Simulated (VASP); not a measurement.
# Ruthenium: structure and properties in VASP, part 2 of 3

Aim: relax Ruthenium with PBE + D3(BJ), compute its properties on that cell and hold them against experiment. The start is a cell from a database of measured crystal structures.

VASP 6.6.1; PBE with D3(BJ); plane waves and PAW (Ru_pv).

So far. Step 2 (Relaxing cell and atoms (PBE + D3(BJ))): It ends with forces that vanish by symmetry and a pressure of 0.01 GPa. The volume lies -1.3 % from that of the database's start, which holds the thermal and zero-point expansion of its experiment. Step 3 (Second relaxation): It ends with forces that vanish by symmetry and a pressure of 0.01 GPa. The volume moved by only 0.02 %, so the volume is settled. The relaxed cell has a = 2.694, c = 4.266 Å (conventional setting).

## Step 4: Density, ELF and potential (PBE + D3(BJ))

A single point on the relaxed cell gives a clean self-consistent state, with density, ELF and potential written out.

File INCAR:

```
SYSTEM = Ru
PREC = Accurate
ENCUT = 400
EDIFF = 1E-06
NELM = 100
ISMEAR = 1
SIGMA = 0.2
LREAL = .FALSE.
ALGO = Normal
GGA = PE
IVDW = 12
NBANDS = 20
LASPH = .TRUE.
LORBIT = 11
LWAVE = .FALSE.
LCHARG = .TRUE.
ISIF = 2
LELF = .TRUE.
LVHAR = .TRUE.
```

File POSCAR:

```
Ru
1.0
    2.6936568683      0.0000000000      0.0000000000
   -1.3468284342      2.3327752771      0.0000000000
    0.0000000000      0.0000000000      4.2656651214
Ru
2
Direct
    0.3333333333      0.6666666667      0.2500000000
    0.6666666667      0.3333333333      0.7500000000
```

File KPOINTS:

```
Automatic mesh
0
Gamma
11 11 6
0 0 0
```

Potentials, in the order of the species: Ru_pv (PBE family, release 64).

The run is started by

```console
$ mpirun -np 2 vasp_std
```

Log:

```text
[banner, memory and clock lines left out]
running    2 mpi-ranks, on    1 nodes
 distrk:  each k-point on    2 cores,    1 groups
 distr:  one band on    1 cores,    2 groups

 POSCAR found type information on POSCAR Ru
 POSCAR found :  1 types and       2 ions
 LDA part: xc-table for (Slater+PW92), standard interpolation
 POSCAR, INCAR and KPOINTS ok, starting setup
 FFT: planning ... GRIDC
 FFT: planning ... GRID_SOFT
 FFT: planning ... GRID
 WAVECAR not read
 entering main loop
       N       E                     dE             d eps       ncg     rms          rms(c)
DAV:   1     0.247174160830E+03    0.24717E+03   -0.15558E+04  2568   0.129E+03
DAV:   2    -0.147209310298E+02   -0.26190E+03   -0.25415E+03  2656   0.414E+02
DAV:   3    -0.197236005120E+02   -0.50027E+01   -0.49634E+01  2952   0.639E+01
DAV:   4    -0.197633312902E+02   -0.39731E-01   -0.39690E-01  3284   0.547E+00
DAV:   5    -0.197640508706E+02   -0.71958E-03   -0.71729E-03  2936   0.586E-01    0.183E+01
DAV:   6    -0.185246808572E+02    0.12394E+01   -0.28366E+00  2892   0.170E+01    0.511E+00
DAV:   7    -0.184423587093E+02    0.82322E-01   -0.45707E-01  2968   0.526E+00    0.111E+00
DAV:   8    -0.184359449478E+02    0.64138E-02   -0.23395E-02  2840   0.112E+00    0.377E-01
DAV:   9    -0.184352910425E+02    0.65391E-03   -0.18103E-03  2948   0.468E-01    0.371E-02
DAV:  10    -0.184352863598E+02    0.46827E-05   -0.16959E-04  2856   0.131E-01    0.326E-02
DAV:  11    -0.184352809516E+02    0.54082E-05   -0.18340E-05  2924   0.410E-02    0.134E-03
DAV:  12    -0.184352808070E+02    0.14466E-06   -0.21258E-07  1772   0.422E-03
   1 F= -.19700417E+02 E0= -.19699511E+02  d E =-.271662E-02
```

It took 12 s on 2 MPI ranks of Intel Xeon Platinum 8488C (Sapphire Rapids), shared host; peak memory 0.25 GiB; 22 s of CPU time.

From OUTCAR (step 4):

```text
  LATTYP: Found a hexagonal cell.
 ALAT       =     2.6936568683
 C/A-ratio  =     1.5835963265

 Found     64 irreducible k-points:

   NELECT =      28.0000    total number of electrons

 E-fermi :  13.0027

 k-point     1 :       0.0000    0.0000    0.0000
  band No.  band energies     occupation
    ...
     11      10.6056      2.00000
     12      11.1282      2.00000
     13      11.1282      2.00000
     14      11.6697      2.00000
     15      11.6697      2.00000
     16      14.2860     -0.00000
     17      14.2860     -0.00000
     18      14.3795     -0.00000
     19      23.4536      0.00000
     20      23.4995      0.00000

 k-point     2 :       0.0909   -0.0000    0.0000
  band No.  band energies     occupation
    ...
     12      11.0614      2.00000
     13      11.3301      2.00000
     14      11.3604      2.00000
     15      11.4831      2.00000
     16      12.6351      2.02603
     17      14.4005     -0.00000
     18      16.4821     -0.00000
     19      23.4337      0.00000
     20      23.5073      0.00000

 Edisp (eV)   -1.26514

  Total       0.00815     0.00815    -0.00126    -0.00000     0.00000    -0.00000
  in kB       0.48715     0.48715    -0.07516    -0.00000     0.00000    -0.00000
  external pressure =        0.30 kB  Pullay stress =        0.00 kB

  energy-cutoff  :      400.00
  volume of cell :       26.80
      direct lattice vectors                 reciprocal lattice vectors
     2.693656868  0.000000000  0.000000000     0.371242533  0.214336977  0.000000000
    -1.346828434  2.332775277  0.000000000     0.000000000  0.428673953  0.000000000
     0.000000000  0.000000000  4.265665121     0.000000000  0.000000000  0.234430029

 POSITION                                       TOTAL-FORCE (eV/Angst)
 -----------------------------------------------------------------------------------
     -0.00000      1.55518      1.06642         0.000000     -0.000000      0.000000
      1.34683      0.77759      3.19925        -0.000000      0.000000      0.000000
 -----------------------------------------------------------------------------------
    total drift:                               -0.000000      0.000000     -0.000000

  FREE ENERGIE OF THE ION-ELECTRON SYSTEM (eV)
  ---------------------------------------------------
  free  energy   TOTEN  =       -19.7004167828 eV

  energy  without entropy=      -19.6977001622  energy(sigma->0) =      -19.69951124

[... 7 parts as in an earlier step ...]

[... 6 further parts left out ...]
```

Numbers from this step:

```yaml
scf_cycles: 12
pressure: 0.02997 GPa
```

Valence electrons inside each PAW sphere by angular momentum. Sphere charges, by row:

| atom | s (e) | p (e) | d (e) | tot (e) |
| --- | --- | --- | --- | --- |
| Ru1 | 0.411 | 6.322 | 5.966 | 12.7 |
| Ru2 | 0.411 | 6.322 | 5.966 | 12.7 |

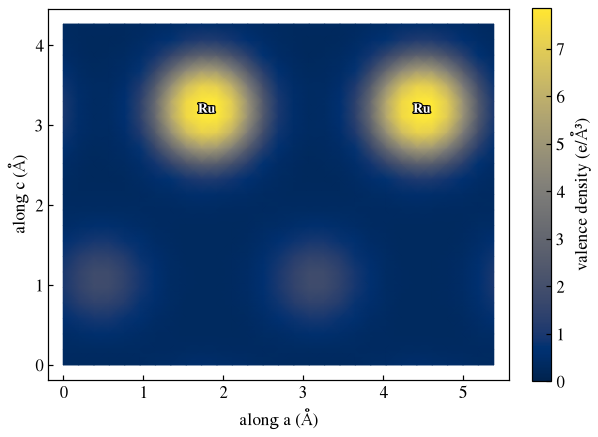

Valence density in the ac plane at fractional y = 0.333, with atoms of Ru within 0.2 Å of it. It is the smooth field of the valence electrons, not physical close to the nuclei.

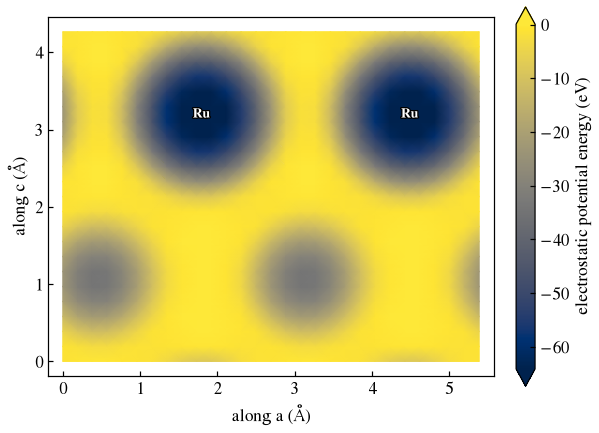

Electrostatic potential energy in the ac plane at fractional y = 0.333, with atoms of Ru within 0.2 Å of it. With pseudopotentials it is smooth inside the atoms' cores, unlike the true potential.

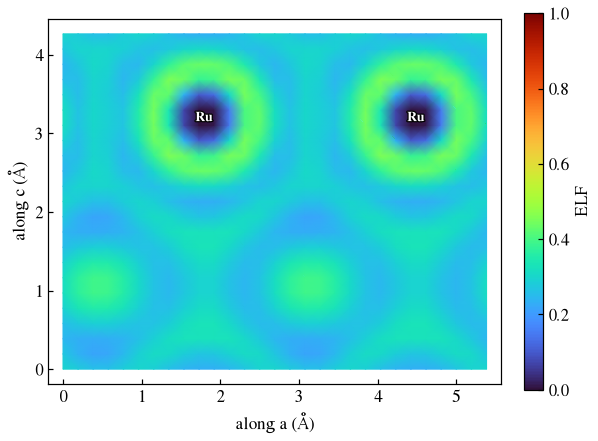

ELF in the ac plane at fractional y = 0.333, with atoms of Ru within 0.2 Å of it. It is the smooth field of the valence electrons, not physical close to the nuclei.

In this run the pressure is 0.03 GPa, small enough to go on.

## Step 5: Band structure (PBE + D3(BJ))

Levels along the symmetry lines show where the bands peak and cross; KPOINTS_OPT computes them in the converged potential.

File INCAR:

```
SYSTEM = Ru
PREC = Accurate
ENCUT = 400
EDIFF = 1E-06
NELM = 100
ISMEAR = 1
SIGMA = 0.2
LREAL = .FALSE.
ALGO = Normal
GGA = PE
IVDW = 12
NBANDS = 26
LASPH = .TRUE.
LORBIT = 11
LWAVE = .FALSE.
LCHARG = .FALSE.
KPAR = 2
```

POSCAR is that of step 4.

KPOINTS is that of step 4.

File KPOINTS_OPT:

```
Line mode
16
Line-mode
Reciprocal
  0.00000000   0.00000000   0.00000000 GAMMA
  0.50000000   0.00000000   0.00000000 M

  0.50000000   0.00000000   0.00000000 M
  0.33333333   0.33333333   0.00000000 K

  0.33333333   0.33333333   0.00000000 K
  0.00000000   0.00000000   0.00000000 GAMMA

  0.00000000   0.00000000   0.00000000 GAMMA
  0.00000000   0.00000000   0.50000000 A

  0.00000000   0.00000000   0.50000000 A
  0.50000000   0.00000000   0.50000000 L

  0.50000000   0.00000000   0.50000000 L
  0.33333333   0.33333333   0.50000000 H

  0.33333333   0.33333333   0.50000000 H
  0.00000000   0.00000000   0.50000000 A

  0.50000000   0.00000000   0.50000000 L
  0.50000000   0.00000000   0.00000000 M

  0.33333333   0.33333333   0.00000000 K
  0.33333333   0.33333333   0.50000000 H
```

The run is started by

```console
$ mpirun -np 2 vasp_std
```

Log:

```text
[... set-up lines as in an earlier step ...]
 entering main loop
       N       E                     dE             d eps       ncg     rms          rms(c)
DAV:   1     0.257241172790E+03    0.25724E+03   -0.14590E+04  3352   0.999E+02
DAV:   2    -0.136861190661E+02   -0.27093E+03   -0.26038E+03  3536   0.344E+02
DAV:   3    -0.197335838215E+02   -0.60475E+01   -0.59907E+01  4410   0.568E+01
DAV:   4    -0.197639245737E+02   -0.30341E-01   -0.30298E-01  3578   0.420E+00
DAV:   5    -0.197640803450E+02   -0.15577E-03   -0.15577E-03  3558   0.297E-01    0.183E+01
DAV:   6    -0.185344591703E+02    0.12296E+01   -0.18800E+00  3428   0.131E+01    0.499E+00
DAV:   7    -0.184435645553E+02    0.90895E-01   -0.16481E-01  3730   0.353E+00    0.115E+00
DAV:   8    -0.184354194482E+02    0.81451E-02   -0.68998E-03  3430   0.748E-01    0.271E-01
DAV:   9    -0.184352735975E+02    0.14585E-03   -0.40249E-04  3646   0.183E-01    0.367E-02
DAV:  10    -0.184352816062E+02   -0.80087E-05   -0.10209E-05  3518   0.262E-02    0.678E-03
DAV:  11    -0.184352810905E+02    0.51575E-06   -0.61782E-07  2044   0.749E-03
   1 F= -.19700417E+02 E0= -.19699512E+02  d E =-.271592E-02
 Start KPOINTS_OPT (optional k-point list driver)
k-point batch [1-64\144]
       N       E                     dE             ncg
DAV:   1     0.487106498175E+04   -0.36251E+05     3376
DAV:   2    -0.125026679229E+05   -0.17374E+05     3588
DAV:   3    -0.128911559649E+05   -0.38849E+03     4296
DAV:   4    -0.128931658388E+05   -0.20099E+01     3520
DAV:   5    -0.128931779089E+05   -0.12070E-01     3696
DAV:   6    -0.128931780299E+05   -0.12104E-03     3340
DAV:   7    -0.128931780313E+05   -0.14051E-05     2710
DAV:   8    -0.128931780315E+05   -0.14961E-06     2518
[...]
k-point batch [129-144\144]
       N       E                     dE             ncg
DAV:   1     0.519705327619E+05   -0.18835E+05      848
DAV:   2     0.477102837519E+05   -0.42602E+04      886
DAV:   3     0.476147384844E+05   -0.95545E+02     1082
DAV:   4     0.476142248177E+05   -0.51367E+00      914
DAV:   5     0.476142219113E+05   -0.29064E-02      898
DAV:   6     0.476142218852E+05   -0.26035E-04      812
DAV:   7     0.476142218849E+05   -0.29294E-06      694
```

Wall time 27 s (2 MPI ranks); peak memory 0.33 GiB.

OUTCAR, selected parts (step 5):

```text
   k-points           NKPTS =     64   k-points in BZ     NKDIM =     64   number of bands    NBANDS=     26

   NELECT =      28.0000    total number of electrons

 E-fermi :  13.0025

 k-point     1 :       0.0000    0.0000    0.0000
  band No.  band energies     occupation
    ...
     11      10.6055      2.00000
     12      11.1281      2.00000
     13      11.1281      2.00000
     14      11.6695      2.00000
     15      11.6695      2.00000
     16      14.2858     -0.00000
     17      14.2858     -0.00000
     18      14.3795     -0.00000
     19      23.4521      0.00000
     20      23.4973      0.00000
    ...

 Edisp (eV)   -1.26514

  Total       0.01247     0.01247    -0.00021    -0.00000     0.00000     0.00000
  in kB       0.74521     0.74521    -0.01227    -0.00000     0.00000     0.00000
  external pressure =        0.49 kB  Pullay stress =        0.00 kB

  FREE ENERGIE OF THE ION-ELECTRON SYSTEM (eV)
  ---------------------------------------------------
  free  energy   TOTEN  =       -19.7004170663 eV

  energy  without entropy=      -19.6977011503  energy(sigma->0) =      -19.69951176

[... 10 parts as in an earlier step ...]

[... 7 further parts left out ...]
```

Spin-orbit coupling is off here; it would split degenerate levels.

This step gave:

* SCF cycles: 11
* bands: 26
* pressure: 0.04927 GPa

The electronic bands at the labelled points (eV, zero at the Fermi level; # counts the bands kept):

| point | #5 | #6 | #7 | #8 | #9 | #10 | #11 | #12 |
| --- | --- | --- | --- | --- | --- | --- | --- | --- |
| Γ | -2.40 | -1.87 | -1.87 | -1.33 | -1.33 | 1.28 | 1.28 | 1.38 |
| M | -2.04 | -1.73 | -1.47 | 1.54 | 1.96 | 2.03 | 4.22 | 6.30 |
| K | -2.81 | -2.81 | -1.02 | 1.10 | 1.10 | 1.54 | 7.19 | 7.42 |
| Γ | -2.40 | -1.87 | -1.87 | -1.33 | -1.33 | 1.28 | 1.28 | 1.38 |
| A | -2.73 | -2.73 | -2.68 | -2.68 | 0.63 | 0.63 | 0.63 | 0.63 |
| L | -1.00 | -1.00 | 0.53 | 0.53 | 1.80 | 1.80 | 3.52 | 3.52 |
| H | -2.68 | -2.68 | -1.14 | -1.14 | 1.33 | 1.33 | 8.64 | 8.64 |
| A | -2.73 | -2.73 | -2.68 | -2.68 | 0.63 | 0.63 | 0.63 | 0.63 |
| jump to L | -1.00 | -1.00 | 0.53 | 0.53 | 1.80 | 1.80 | 3.52 | 3.52 |
| M | -2.04 | -1.73 | -1.47 | 1.54 | 1.96 | 2.03 | 4.22 | 6.30 |
| jump to K | -2.81 | -2.81 | -1.02 | 1.10 | 1.10 | 1.54 | 7.19 | 7.42 |
| H | -2.68 | -2.68 | -1.14 | -1.14 | 1.33 | 1.33 | 8.64 | 8.64 |

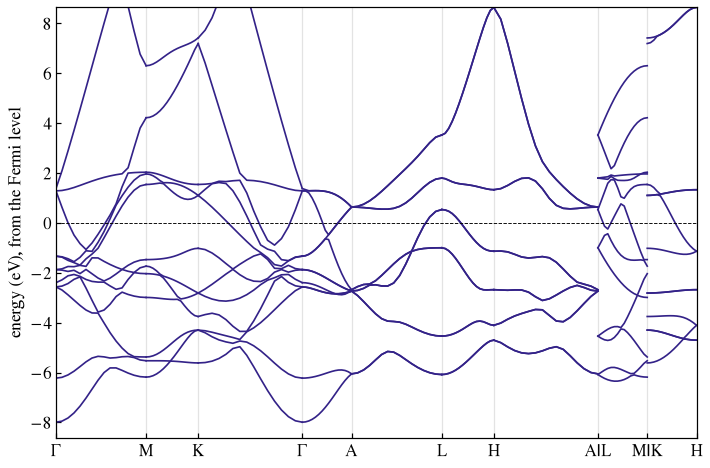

Electronic bands along the path.

There is no gap at this level.

## Step 6: Density of states (PBE + D3(BJ))

A density of states needs more k-points than a total energy; ISMEAR = -5 takes tetrahedra, and LORBIT projects the states on the PAW spheres. The mesh is finer than in the run before.

Changes to INCAR since step 5:

```diff
@@ -5,3 +5,3 @@
 NELM = 100
-ISMEAR = 1
+ISMEAR = -5
 SIGMA = 0.2
@@ -17 +17,2 @@
 KPAR = 2
+NEDOS = 2001
```

POSCAR is that of step 5.

File KPOINTS:

```
Automatic mesh
0
Gamma
17 17 9
0 0 0
```

The run is started by

```console
$ mpirun -np 2 vasp_std
```

Log:

```text
[... set-up lines as in an earlier step ...]
 entering main loop
       N       E                     dE             d eps       ncg     rms          rms(c)
DAV:   1     0.254221703551E+03    0.25422E+03   -0.14470E+04  8668   0.996E+02
DAV:   2    -0.137819744294E+02   -0.26800E+03   -0.25740E+03  9102   0.342E+02
DAV:   3    -0.197464154680E+02   -0.59644E+01   -0.59183E+01 11344   0.566E+01
DAV:   4    -0.197757572888E+02   -0.29342E-01   -0.29294E-01  9330   0.416E+00
DAV:   5    -0.197759152485E+02   -0.15796E-03   -0.15795E-03  8996   0.298E-01    0.183E+01
DAV:   6    -0.185425110583E+02    0.12334E+01   -0.19545E+00  8900   0.131E+01    0.496E+00
DAV:   7    -0.184528550794E+02    0.89656E-01   -0.15610E-01  9658   0.352E+00    0.114E+00
DAV:   8    -0.184444002229E+02    0.84549E-02   -0.66362E-03  8808   0.729E-01    0.175E-01
DAV:   9    -0.184443943796E+02    0.58433E-05   -0.32227E-04  9462   0.163E-01    0.365E-02
DAV:  10    -0.184443997709E+02   -0.53912E-05   -0.76642E-06  9026   0.232E-02    0.388E-03
DAV:  11    -0.184444013471E+02   -0.15763E-05   -0.18765E-07  5020   0.387E-03    0.678E-04
DAV:  12    -0.184444010082E+02    0.33892E-06   -0.22686E-08  4482   0.117E-03
   1 F= -.19709537E+02 E0= -.19709537E+02  d E =0.000000E+00
 -----------------------------------------------------------------------------
|                                                                             |
|           W    W    AA    RRRRR   N    N  II  N    N   GGGG   !!!           |
|           W    W   A  A   R    R  NN   N  II  NN   N  G    G  !!!           |
|           W    W  A    A  R    R  N N  N  II  N N  N  G       !!!           |
|           W WW W  AAAAAA  RRRRR   N  N N  II  N  N N  G  GGG   !            |
|           WW  WW  A    A  R   R   N   NN  II  N   NN  G    G                |
|           W    W  A    A  R    R  N    N  II  N    N   GGGG   !!!           |
|                                                                             |
|     Tetrahedron method does not include variations of the Fermi             |
|     occupations, so forces and stress will be inaccurate. We suggest        |
|     using a different smearing scheme ISMEAR = 1 or 2 for metals in         |
|     relaxations.                                                            |
|                                                                             |
 -----------------------------------------------------------------------------
```

The job ended after 32 s (2 MPI ranks; peak memory 0.37 GiB).

Parts of OUTCAR (step 6):

```text
   k-points           NKPTS =    165   k-points in BZ     NKDIM =    165   number of bands    NBANDS=     26

   NELECT =      28.0000    total number of electrons

 E-fermi :  13.0782

 k-point     1 :       0.0000    0.0000    0.0000
  band No.  band energies     occupation
    ...
     11      10.6014      2.00000
     12      11.1190      2.00000
     13      11.1190      2.00000
     14      11.6646      2.00000
     15      11.6646      2.00000
     16      14.2794     -0.45731
     17      14.2794      0.00000
     18      14.3810      0.00000
     19      23.4369      0.00000
     20      23.4753      0.00000
    ...

 Edisp (eV)   -1.26514

  Total       0.08584     0.08584    -0.16279    -0.00000     0.00000    -0.00000
  in kB       5.13115     5.13115    -9.73058    -0.00000     0.00000    -0.00000
  external pressure =        0.18 kB  Pullay stress =        0.00 kB

  FREE ENERGIE OF THE ION-ELECTRON SYSTEM (eV)
  ---------------------------------------------------
  free  energy   TOTEN  =       -19.7095369841 eV

  energy  without entropy=      -19.7095369841  energy(sigma->0) =      -19.70953698

[... 8 parts as in an earlier step ...]

[... 9 further parts left out ...]
```

With tetrahedra the forces and stress of a metal are not exact derivatives of the energy.

This step gave:

| Item | Value |
| --- | --- |
| SCF cycles | 12 |
| irreducible k-points | 165 |
| free energy (TOTEN) | -19.71 eV |
| Fermi energy | 13.08 eV |
| pressure | 0.01772 GPa |
| DOS at the Fermi level | 1.646 states/eV/cell |

The density of states has structure finer than the step of the table below, so its rows give means over 2 eV, whole bins alone (the curve runs from -12.0 to 7.95 eV). Peaks (eV: height): total -2.9: 4.18, -2.3: 4.11, 1.3: 3.93, 1.6: 4.26; Ru d -2.9: 3.39, -2.3: 3.41, 1.3: 3.70, 1.6: 4.02; Ru p -4.5: 0.178, -3.7: 0.180, -2.9: 0.207, -1.5: 0.216; Ru s -5.9: 0.438, -4.5: 0.165, -2.3: 0.0786, 7.3: 0.0651.

States under -12.0 eV and over 8.0 eV are left out. Table of density of states by energy, zero at the Fermi level; means over each step; values in states/eV/cell:

| energy (eV) | total | Ru d | Ru p | Ru s |
| --- | --- | --- | --- | --- |
| -10 | 0 | 0 | 0 | 0 |
| -8 | 0.0448 | 4.9e-4 | 0.00132 | 0.0258 |
| -6 | 1.74 | 1.07 | 0.0543 | 0.236 |
| -4 | 2.33 | 1.73 | 0.120 | 0.0852 |
| -2 | 2.98 | 2.41 | 0.157 | 0.0490 |
| 0 | 1.83 | 1.59 | 0.0683 | 0.0158 |
| 2 | 1.81 | 1.63 | 0.0538 | 0.0299 |
| 4 | 0.488 | 0.260 | 0.102 | 0.0375 |
| 6 | 0.428 | 0.175 | 0.126 | 0.0345 |

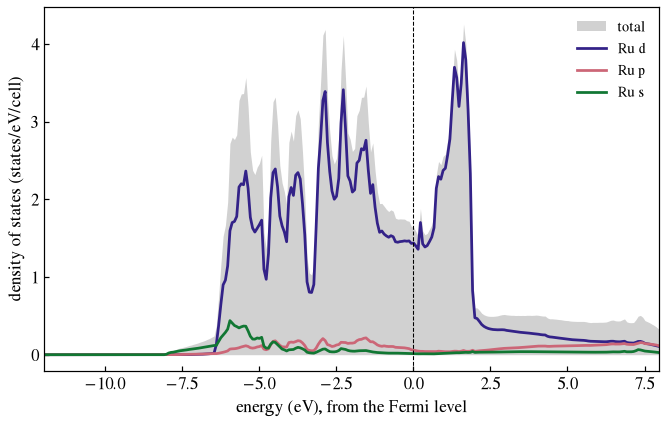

Density of states, plotted against energy.

The finer mesh and the other smearing move the Fermi level by +0.08 eV from the 11×11×6 run, one measure of the sampling error in the zero of the bands above. Of the states within 0.3 eV of the Fermi level, the largest shares in the PAW spheres are Ru d 87 %. The rest lies in smaller channels or between the spheres.

[end of part 2 of 3]

[Lines on the potential files, build, host, timing and source positions are cut from VASP's logs without a mark.]

[Logs are printed without paths, hosts, clocks, repeated set-up lines and the standing remarks that a program may print on its own settings, such as how far it seeks lower states.]

[Hosts, paths, dates, database ids (printed as entryN), source tags and the programs' standing remarks are cut or masked in the printed files.]

[A measured line is paired with the nearest computed mode of its activity, which favours agreement.]

[In band tables of VASP the shares of atoms and orbitals are scaled to a sum of 1 inside the atoms' spheres.]
